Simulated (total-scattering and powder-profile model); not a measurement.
# Thermal motion in the pair distribution function of MgCd

MgCd, monoclinic, space group C2/m (No. 12); a = 11.460 Å, b = 3.093 Å, c = 5.267 Å and β = 114.5° (computed by DFT). G(r) was computed for X-rays from the same positions with three strengths of thermal motion, and cut at Q = 25 Å⁻¹.

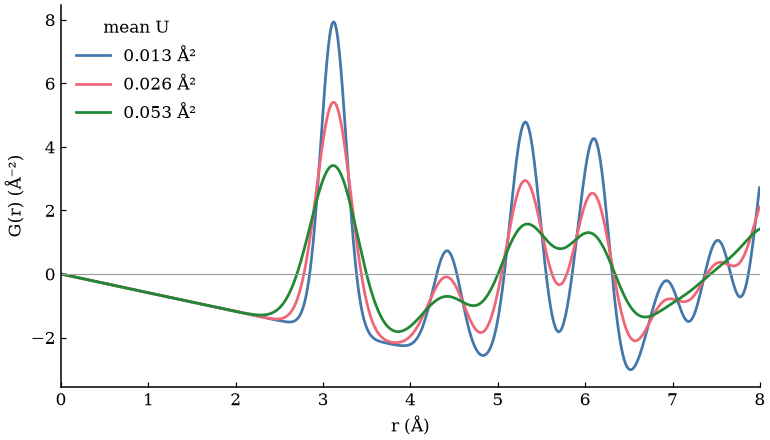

The highest peak shown, at 3.12 Å, sinks from 7.9 to 3.4 Å⁻² as the mean square displacement of the atoms (along one direction) goes from 0.013 to 0.053 Å². A pair's distance spreads by the displacements of both atoms, so its peak has the variance Uᵢ + Uⱼ; the number of pairs, and with it the area, stays. The model lets near neighbours move partly together, which keeps the first peaks sharper than the far ones. The structure is taken as given: this run doesn't tell whether it is the form that the compound takes at room conditions.
